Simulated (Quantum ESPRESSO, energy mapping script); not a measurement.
# FeI2: exchange couplings from total energies

How strongly do the moments of FeI2 couple under PBE+U (4.5 eV), QE, GBRV? The plan is to run several orders and fit a Heisenberg model.

Method: PBE with U = 4.5 eV on Fe d, ortho-atomic projectors; plane waves, U on orthogonalised atomic orbitals unless named otherwise, collinear spin, no spin–orbit coupling, in Quantum ESPRESSO 7.5.

The database entry behind the starting cell has ideal inner coordinates that were not refined, so it need not match the best structure at ambient conditions.

### 1. The starting structure

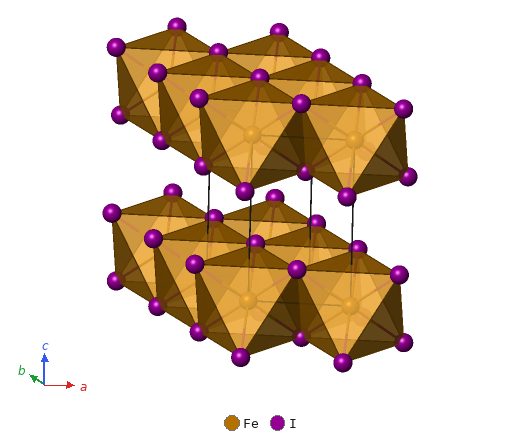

Start, viewed slightly off an axis; iron orange, iodine purple. 1×2×1 cells are drawn. Some periodic images of atoms are drawn too.

A Hubbard U penalises fractional filling of the shell. It raises the cost of virtual hops to the neighbours, so couplings that rest on such hops usually weaken. These runs use Quantum ESPRESSO.

### 2. Probe run

One run in the crystal's own cell, under PBE with U = 3.38 eV on Fe d, ortho-atomic projectors, Quantum ESPRESSO with GBRV potentials, shows which elements keep a moment. Transition or f elements with 0.3 μB or more enter the spin model; moments induced on other atoms do not.

pw.in reads:

```
&control
  calculation = 'scf'
  prefix = 'pw'
  outdir = './tmp/'
  pseudo_dir = './pseudo/'
  verbosity = 'low'
/
&system
  ibrav = 0
  nat = 3
  ntyp = 2
  ecutwfc = 45
  ecutrho = 360
  nbnd = 26
  occupations = 'smearing'
  smearing = 'fd'
  degauss = 0.00367493
  nspin = 2
  starting_magnetization(1) = 0.2500
/
&electrons
  conv_thr = 7.5e-09
  electron_maxstep = 120
  mixing_beta = 0.3
  mixing_mode = 'plain'
/
ATOMIC_SPECIES
  Fe 55.8450 Fe.upf
  I 126.9045 I.upf
CELL_PARAMETERS angstrom
  4.04000000 0.00000000 0.00000000
  -2.02000000 3.49874263 0.00000000
  0.00000000 0.00000000 6.75000000
ATOMIC_POSITIONS crystal
  Fe 0.00000000 0.00000000 0.00000000
  I 0.33333333 0.66666667 0.25000000
  I 0.66666667 0.33333333 0.75000000
K_POINTS automatic
  6 6 3 0 0 0
HUBBARD {ortho-atomic}
U Fe-3d 3.38
```

Run with:

```sh
$ OMP_NUM_THREADS=1 mpirun -n 8 pw.x -nk 8 -in pw.in > pw.out
```

Log:

```text
Program PWSCF v.7.5 starts
[...]
unit-cell volume          =     643.8634 (a.u.)^3
     number of atoms/cell      =            3
[...]
number of electrons       =        30.00
     number of Kohn-Sham states=           26
     kinetic-energy cutoff     =      45.0000  Ry
     charge density cutoff     =     360.0000  Ry
     scf convergence threshold =      7.5E-09
[...]
Exchange-correlation= SLA  PW   PBE  PBE
[...]
Hubbard projectors: ortho-atomic
     Hubbard parameters of DFT+U (Dudarev formulation) in eV:
[...]
atomic species   magnetization
[...]
12 Sym. Ops., with inversion, found
[...]
number of k points=    17  Fermi-Dirac smearing, width (Ry)=  0.0037
[...]
Number of occupied Hubbard levels =    5.0000
     Atomic wfc used for Hubbard projectors are orthogonalized
[...]
iteration #  1     ecut=    45.00 Ry     beta= 0.30
[...]
Number of occupied Hubbard levels =    6.1416
[...]
total energy              =    -381.50364662 Ry
     estimated scf accuracy    <       0.19194871 Ry
     total magnetization       =     4.00 Bohr mag/cell
     absolute magnetization    =     4.03 Bohr mag/cell
     iteration #  2     ecut=    45.00 Ry     beta= 0.30
[...]
total energy              =    -381.53975759 Ry
     estimated scf accuracy    <       0.02644127 Ry
     total magnetization       =     4.00 Bohr mag/cell
     absolute magnetization    =     4.01 Bohr mag/cell
     iteration #  3     ecut=    45.00 Ry     beta= 0.30
[...]
total energy              =    -381.54702456 Ry
     estimated scf accuracy    <       0.01614742 Ry
     total magnetization       =     4.00 Bohr mag/cell
     absolute magnetization    =     4.02 Bohr mag/cell
[...]
total energy              =    -381.56187310 Ry
[...]
iteration # 13     ecut=    45.00 Ry     beta= 0.30
[...]
total energy              =    -381.56187492 Ry
     estimated scf accuracy    <       0.00000001 Ry
     total magnetization       =     4.00 Bohr mag/cell
     absolute magnetization    =     4.03 Bohr mag/cell
     iteration # 14     ecut=    45.00 Ry     beta= 0.30
[...]
Magnetic moment per site  (integrated on atomic sphere of radius R)
     atom   1 (R=0.294)  charge= 14.6399  magn=  3.6048
     atom   2 (R=0.294)  charge=  4.5432  magn=  0.1171
     atom   3 (R=0.294)  charge=  4.5432  magn=  0.1171
[...]
occupation matrix ns (before diag.):
[...]
SPIN  2
     eigenvalues:
[...]
eigenvectors (columns):
[...]
occupation matrix ns (before diag.):
[...]
0.000 -0.000 -0.192  0.208 -0.000
       0.000 -0.192  0.000 -0.000  0.208
     Number of occupied Hubbard levels =    6.2605
 ------ SPIN UP ------------
          k = 0.0000 0.0000 0.0000 (  3297 PWs)   bands (ev):
   -84.0037 -50.0735 -50.0735 -49.9832  -7.6384  -6.8282  -0.0067   0.1794
     0.1794   0.9759   0.9759   1.3260   4.7078   4.7704   4.7704   5.0418
     5.0418   8.4581   9.7776  11.8052  11.8052  13.3062  14.4324  14.4324
    14.9196  15.4394
          k = 0.0000 0.0000 0.1995 (  3297 PWs)   bands (ev):
[...]
13.9095  15.6350
          k = 0.0000 0.1925 0.0000 (  3262 PWs)   bands (ev):
[...]
14.4860  14.5055
[...]
k = 0.0000-0.5774 0.0000 (  3290 PWs)   bands (ev):
[...]
k = 0.0000-0.5774 0.1995 (  3282 PWs)   bands (ev):
[...]
k = 0.0000 0.1925-0.1995 (  3273 PWs)   bands (ev):
[...]
k = 0.0000 0.3849-0.1995 (  3286 PWs)   bands (ev):
[...]
k =-0.1667 0.4811-0.1995 (  3282 PWs)   bands (ev):
[...]
------ SPIN DOWN ----------
[...]
k = 0.0000-0.5774 0.0000 (  3290 PWs)   bands (ev):
[...]
k = 0.0000-0.5774 0.1995 (  3282 PWs)   bands (ev):
[...]
k = 0.3333 0.5774 0.0000 (  3294 PWs)   bands (ev):
[...]
k = 0.3333 0.5774 0.1995 (  3273 PWs)   bands (ev):
[...]
k = 0.0000 0.1925-0.1995 (  3273 PWs)   bands (ev):
[...]
k = 0.0000 0.3849-0.1995 (  3286 PWs)   bands (ev):
[...]
16.0077  16.2350
          k =-0.1667 0.4811-0.1995 (  3282 PWs)   bands (ev):
[...]
2.8181   3.1049   3.4145   3.7880   5.6696   5.8922   7.7336   7.8555
     8.1995   9.5819  10.6921  11.9402  12.1915  12.4257  14.3669  15.0940
    15.5735  16.5070
     the Fermi energy is     5.7001 ev
!    total energy              =    -381.56187522 Ry
     estimated scf accuracy    <          3.3E-09 Ry
     smearing contrib. (-TS)   =      -0.00207472 Ry
     internal energy E=F+TS    =    -381.55980050 Ry
     The total energy is F=E-TS. E is the sum of the following terms:
     one-electron contribution =    -254.71867117 Ry
     hartree contribution      =     136.46677218 Ry
     xc contribution           =    -126.06048431 Ry
     ewald contribution        =    -137.34007814 Ry
     Hubbard energy            =       0.09266094 Ry
     total magnetization       =     4.00 Bohr mag/cell
     absolute magnetization    =     4.03 Bohr mag/cell
     convergence has been achieved in  14 iterations
=------------------------------------------------------------------------------=
   JOB DONE.
=------------------------------------------------------------------------------=
```

The job ended after 20 s (8 MPI ranks of Intel Xeon Platinum 8375C at 2.90GHz (Ice Lake), shared host; peak memory 1.1 GiB).

Spin moment in the sphere by atom:

```csv
atom,spin moment in the sphere (μB)
Fe1,3.60
I2,0.12
I3,0.12
```

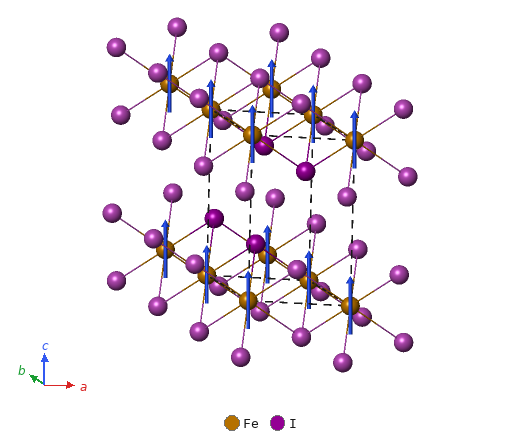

Spin moment in the sphere as arrows, the longest 3.60 μB. Up and down stand for the sign. Arrows give size and sign along the axis of quantisation, drawn up and down the page. 1×2×1 cells are drawn. Some periodic images of atoms are drawn too.

The run ends ferromagnetic; Fe carries the moments.

### 3. Order 1: parallel, cell A of 6 atoms

Each cell gets its own parallel run on the same mesh, so that most of the mesh error cancels in the differences.

The potential files are GBRV's for PBE; pw.x takes the functional from them.

pw.in reads:

```
&control
  calculation = 'scf'
  prefix = 'pw'
  outdir = './tmp/'
  pseudo_dir = './pseudo/'
  verbosity = 'low'
/
&system
  ibrav = 0
  nat = 6
  ntyp = 2
  ecutwfc = 45
  ecutrho = 360
  nbnd = 47
  occupations = 'smearing'
  smearing = 'fd'
  degauss = 0.00367493
  nspin = 2
  starting_magnetization(1) = 0.2500
/
&electrons
  conv_thr = 1.5e-08
  electron_maxstep = 120
  mixing_beta = 0.3
  mixing_mode = 'plain'
/
ATOMIC_SPECIES
  Fe 55.8450 Fe.upf
  I 126.9045 I.upf
CELL_PARAMETERS angstrom
  -4.04000000 0.00000000 0.00000000
  0.00000000 6.99748526 0.00000000
  2.02000000 -3.49874263 -6.75000000
ATOMIC_POSITIONS crystal
  Fe 0.00000000 0.00000000 0.00000000
  Fe 0.50000000 0.50000000 0.00000000
  I 0.87500000 0.20833333 0.75000000
  I 0.37500000 0.70833333 0.75000000
  I 0.12500000 0.79166667 0.25000000
  I 0.62500000 0.29166667 0.25000000
K_POINTS automatic
  8 5 8 0 0 0
HUBBARD {ortho-atomic}
U Fe-3d 4.5
```

Log:

```text
Program PWSCF v.7.5 starts
[...]
unit-cell volume          =    1287.7268 (a.u.)^3
     number of atoms/cell      =            6
[...]
number of electrons       =        60.00
     number of Kohn-Sham states=           47
     kinetic-energy cutoff     =      45.0000  Ry
     charge density cutoff     =     360.0000  Ry
     scf convergence threshold =      1.5E-08
[...]
Exchange-correlation= SLA  PW   PBE  PBE
[...]
Hubbard projectors: ortho-atomic
     Hubbard parameters of DFT+U (Dudarev formulation) in eV:
[...]
atomic species   magnetization
[...]
4 Sym. Ops., with inversion, found
[...]
number of k points=   165  Fermi-Dirac smearing, width (Ry)=  0.0037
[...]
Number of occupied Hubbard levels =   10.0000
     Atomic wfc used for Hubbard projectors are orthogonalized
[...]
iteration #  1     ecut=    45.00 Ry     beta= 0.30
[...]
Number of occupied Hubbard levels =   12.1026
[...]
total energy              =    -762.91942395 Ry
     estimated scf accuracy    <       0.39002087 Ry
     total magnetization       =     8.00 Bohr mag/cell
     absolute magnetization    =     8.13 Bohr mag/cell
     iteration #  2     ecut=    45.00 Ry     beta= 0.30
[...]
total energy              =    -763.00586692 Ry
     estimated scf accuracy    <       0.08636499 Ry
     total magnetization       =     8.00 Bohr mag/cell
     absolute magnetization    =     8.03 Bohr mag/cell
     iteration #  3     ecut=    45.00 Ry     beta= 0.30
[...]
total energy              =    -763.02800877 Ry
     estimated scf accuracy    <       0.04023372 Ry
     total magnetization       =     8.00 Bohr mag/cell
     absolute magnetization    =     8.06 Bohr mag/cell
[...]
total energy              =    -763.06528009 Ry
     estimated scf accuracy    <       0.00000021 Ry
     total magnetization       =     8.00 Bohr mag/cell
     absolute magnetization    =     8.06 Bohr mag/cell
     iteration # 28     ecut=    45.00 Ry     beta= 0.30
[...]
total energy              =    -763.06527887 Ry
     estimated scf accuracy    <       0.00000014 Ry
     total magnetization       =     8.00 Bohr mag/cell
     absolute magnetization    =     8.06 Bohr mag/cell
     iteration # 29     ecut=    45.00 Ry     beta= 0.30
```

It took 11 min on 8 MPI ranks; peak memory 3.6 GiB.

The run was stopped unfinished when the time set aside for it ran out, so what it printed is not taken as a result.

### 4. Run 2 (parallel; cell B, 6 atoms)

The parallel order again, as the reference for this cell.

pw.in reads:

```
&control
  calculation = 'scf'
  prefix = 'pw'
  outdir = './tmp/'
  pseudo_dir = './pseudo/'
  verbosity = 'low'
/
&system
  ibrav = 0
  nat = 6
  ntyp = 2
  ecutwfc = 45
  ecutrho = 360
  nbnd = 47
  occupations = 'smearing'
  smearing = 'fd'
  degauss = 0.00367493
  nspin = 2
  starting_magnetization(1) = 0.2500
/
&electrons
  conv_thr = 1.5e-08
  electron_maxstep = 120
  mixing_beta = 0.3
  mixing_mode = 'plain'
/
ATOMIC_SPECIES
  Fe 55.8450 Fe.upf
  I 126.9045 I.upf
CELL_PARAMETERS angstrom
  4.04000000 0.00000000 0.00000000
  -2.02000000 3.49874263 0.00000000
  0.00000000 0.00000000 13.50000000
ATOMIC_POSITIONS crystal
  Fe 0.00000000 0.00000000 0.00000000
  Fe 0.00000000 0.00000000 0.50000000
  I 0.33333333 0.66666667 0.12500000
  I 0.33333333 0.66666667 0.62500000
  I 0.66666667 0.33333333 0.37500000
  I 0.66666667 0.33333333 0.87500000
K_POINTS automatic
  9 9 3 0 0 0
HUBBARD {ortho-atomic}
U Fe-3d 4.5
```

Log:

```text
[banner, memory and clock lines left out]
Program PWSCF v.7.5 starts
[...]
unit-cell volume          =    1287.7268 (a.u.)^3
     number of atoms/cell      =            6
[...]
number of electrons       =        60.00
     number of Kohn-Sham states=           47
     kinetic-energy cutoff     =      45.0000  Ry
     charge density cutoff     =     360.0000  Ry
     scf convergence threshold =      1.5E-08
[...]
Exchange-correlation= SLA  PW   PBE  PBE
[...]
Hubbard projectors: ortho-atomic
     Hubbard parameters of DFT+U (Dudarev formulation) in eV:
[...]
atomic species   magnetization
[...]
12 Sym. Ops., with inversion, found
[...]
number of k points=    31  Fermi-Dirac smearing, width (Ry)=  0.0037
[...]
Number of occupied Hubbard levels =   10.0000
     Atomic wfc used for Hubbard projectors are orthogonalized
[...]
iteration #  1     ecut=    45.00 Ry     beta= 0.30
[...]
Number of occupied Hubbard levels =   12.1028
[...]
total energy              =    -762.91943001 Ry
     estimated scf accuracy    <       0.38982917 Ry
     total magnetization       =     8.00 Bohr mag/cell
     absolute magnetization    =     8.13 Bohr mag/cell
     iteration #  2     ecut=    45.00 Ry     beta= 0.30
[...]
total energy              =    -763.00567062 Ry
     estimated scf accuracy    <       0.08611571 Ry
     total magnetization       =     8.00 Bohr mag/cell
     absolute magnetization    =     8.03 Bohr mag/cell
     iteration #  3     ecut=    45.00 Ry     beta= 0.30
[...]
total energy              =    -763.02783948 Ry
     estimated scf accuracy    <       0.04032907 Ry
     total magnetization       =     8.00 Bohr mag/cell
     absolute magnetization    =     8.06 Bohr mag/cell
[...]
total energy              =    -763.06534707 Ry
[...]
iteration # 18     ecut=    45.00 Ry     beta= 0.30
[...]
total energy              =    -763.06534717 Ry
     estimated scf accuracy    <       0.00000002 Ry
     total magnetization       =     8.00 Bohr mag/cell
     absolute magnetization    =     8.06 Bohr mag/cell
     iteration # 19     ecut=    45.00 Ry     beta= 0.30
[...]
Magnetic moment per site  (integrated on atomic sphere of radius R)
     atom   1 (R=0.294)  charge= 14.6375  magn=  3.6207
[...]
------------------------ ATOM    2 ------------------------
     Tr[ns(  2)] (up, down, total) =   4.95269  1.29882  6.25151
     Atomic magnetic moment for atom   2 =   3.65387
     SPIN  1
     eigenvalues:
[...]
eigenvectors (columns):
[...]
occupation matrix ns (before diag.):
[...]
SPIN  2
     eigenvalues:
[...]
eigenvectors (columns):
[...]
occupation matrix ns (before diag.):
[...]
0.000 -0.000 -0.197  0.176 -0.000
       0.000 -0.197 -0.000 -0.000  0.176
     Number of occupied Hubbard levels =   12.5031
 ------ SPIN UP ------------
          k = 0.0000 0.0000 0.0000 (  6577 PWs)   bands (ev):
   -83.9971 -83.9966 -50.1207 -50.1207 -50.1195 -50.1195 -49.8746 -49.8737
    -7.6321  -7.4121  -7.1075  -6.8195  -0.3611  -0.3611  -0.3585  -0.3585
    -0.3494  -0.2155   0.4532   0.4532   0.4538   0.4538   1.1645   2.0948
[...]
11.7941  11.7941  12.9200  13.3084  13.6866  13.7557  13.7557
          k = 0.0000 0.0000 0.0998 (  6582 PWs)   bands (ev):
[...]
11.7332  11.7332  13.0165  13.2217  13.8746  13.8746  13.9157
          k = 0.0000 0.1283 0.0000 (  6536 PWs)   bands (ev):
[...]
11.8458  11.9920  12.6842  13.0902  13.3651  13.6191  14.0271
[...]
[... cut ...]
[...]
k = 0.3333 0.5774 0.0000 (  6588 PWs)   bands (ev):
[...]
k = 0.3333 0.5774 0.0998 (  6543 PWs)   bands (ev):
[...]
k = 0.0000 0.1283-0.0998 (  6541 PWs)   bands (ev):
[...]
k = 0.0000 0.2566-0.0998 (  6543 PWs)   bands (ev):
[...]
k = 0.0000 0.3849-0.0998 (  6569 PWs)   bands (ev):
[...]
k = 0.0000 0.5132-0.0998 (  6574 PWs)   bands (ev):
[...]
k =-0.1111 0.3208-0.0998 (  6557 PWs)   bands (ev):
[...]
k =-0.1111 0.4491-0.0998 (  6575 PWs)   bands (ev):
[...]
11.9828  12.4413  12.6464  12.6619  14.2837  14.4472  15.1986
          k =-0.2222 0.5132-0.0998 (  6567 PWs)   bands (ev):
[...]
5.6699   5.6857   5.8037   5.8248   8.1890   8.2835   8.3228   8.3256
     8.5154   8.5475   9.4442   9.7109  11.1274  11.3455  11.5154  12.3741
    12.4377  12.7281  12.9351  12.9372  13.9176  14.3305  14.9718
     the Fermi energy is     5.6458 ev
!    total energy              =    -763.06534726 Ry
     estimated scf accuracy    <          7.8E-09 Ry
     smearing contrib. (-TS)   =      -0.00294878 Ry
     internal energy E=F+TS    =    -763.06239848 Ry
     The total energy is F=E-TS. E is the sum of the following terms:
     one-electron contribution =    -509.43447310 Ry
     hartree contribution      =     272.96823134 Ry
     xc contribution           =    -252.14614376 Ry
     ewald contribution        =    -274.68015628 Ry
     Hubbard energy            =       0.23014331 Ry
     total magnetization       =     8.00 Bohr mag/cell
     absolute magnetization    =     8.06 Bohr mag/cell
     convergence has been achieved in  19 iterations
```

The job ended after 2.3 min (8 MPI ranks; peak memory 2.1 GiB).

Spin moment in the sphere by atom:

```
atom  spin moment in the sphere (μB)
 Fe1                            3.62
 Fe2                            3.62
  I3                            0.11
  I4                            0.11
  I5                            0.11
  I6                            0.11
```

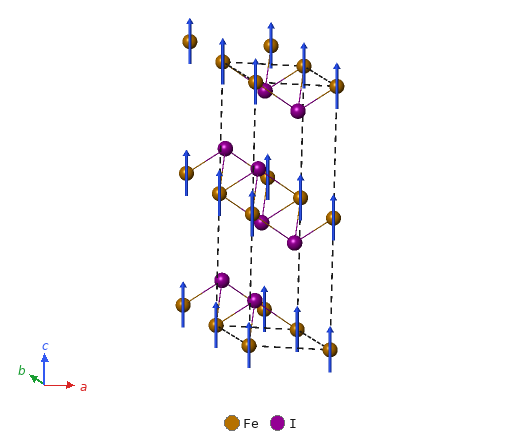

Spin moment in the sphere as arrows, the longest 3.62 μB. Up and down stand for the sign. Arrows give size and sign along the axis of quantisation, drawn up and down the page. Bonds to atoms that aren't drawn are left out. 1×2×1 cells are drawn. Some periodic images of atoms are drawn too.

The run ends ferromagnetic.

### 5. Order 3: compensated +−, cell B of 6 atoms

This order reverses 0 of the 6 neighbours at 4.04 Å and 2 of the 2 neighbours at 6.75 Å, counted for an average magnetic atom.

Changes to pw.in since step 4:

```diff
@@ -10,6 +10,6 @@
   nat = 6
-  ntyp = 2
+  ntyp = 3
   ecutwfc = 45
   ecutrho = 360
-  nbnd = 47
+  nbnd = 42
   occupations = 'smearing'
@@ -19,2 +19,3 @@
   starting_magnetization(1) = 0.2500
+  starting_magnetization(2) = -0.2500
 /
@@ -27,3 +28,4 @@
 ATOMIC_SPECIES
-  Fe 55.8450 Fe.upf
+  Fe1 55.8450 Fe.upf
+  Fe2 55.8450 Fe.upf
   I 126.9045 I.upf
@@ -34,4 +36,4 @@
 ATOMIC_POSITIONS crystal
-  Fe 0.00000000 0.00000000 0.00000000
-  Fe 0.00000000 0.00000000 0.50000000
+  Fe1 0.00000000 0.00000000 0.00000000
+  Fe2 0.00000000 0.00000000 0.50000000
   I 0.33333333 0.66666667 0.12500000
@@ -43,2 +45,3 @@
 HUBBARD {ortho-atomic}
-U Fe-3d 4.5
+U Fe1-3d 4.5
+U Fe2-3d 4.5
```

Log:

```text
[banner, memory and clock lines left out]
Program PWSCF v.7.5 starts
[...]
unit-cell volume          =    1287.7268 (a.u.)^3
     number of atoms/cell      =            6
[...]
number of electrons       =        60.00
     number of Kohn-Sham states=           42
     kinetic-energy cutoff     =      45.0000  Ry
     charge density cutoff     =     360.0000  Ry
[...]
The total energy is F=E-TS. E is the sum of the following terms:
     one-electron contribution =    -509.45846887 Ry
     hartree contribution      =     272.98973937 Ry
     xc contribution           =    -252.14479558 Ry
     ewald contribution        =    -274.68015628 Ry
     Hubbard energy            =       0.23061663 Ry
     total magnetization       =     0.00 Bohr mag/cell
     absolute magnetization    =     8.00 Bohr mag/cell
     convergence has been achieved in  20 iterations
[key lines of the parts left out:]
!    total energy              =    -763.06600054 Ry
the Fermi energy is     5.6527 ev
```

Run time: 2.4 min. Hardware: 8 MPI ranks; peak memory 2.1 GiB; 19 min of CPU time.

The run ends antiferromagnetic, 4.49 meV a magnetic atom below the parallel order of its cell, a difference that unlike orbital or electronic states can set, not exchange alone (energies taken at zero occupation width, not the printed F).

(Part 1 of 2 ends here.)

[Logs and program files are shortened in this print: banners, set-up blocks, solver, clock and traceback lines can be left out without a mark of their own.]

[Logs are printed without paths, hosts, clocks, repeated set-up lines and the standing remarks that a program may print on its own settings, such as how far it seeks lower states.]

[Hosts, paths, dates, database ids (printed as entryN), source tags and the programs' standing remarks are cut or masked in the printed files.]

[Where a cell is said to come from a database of computed structures, the database is the Materials Project.]
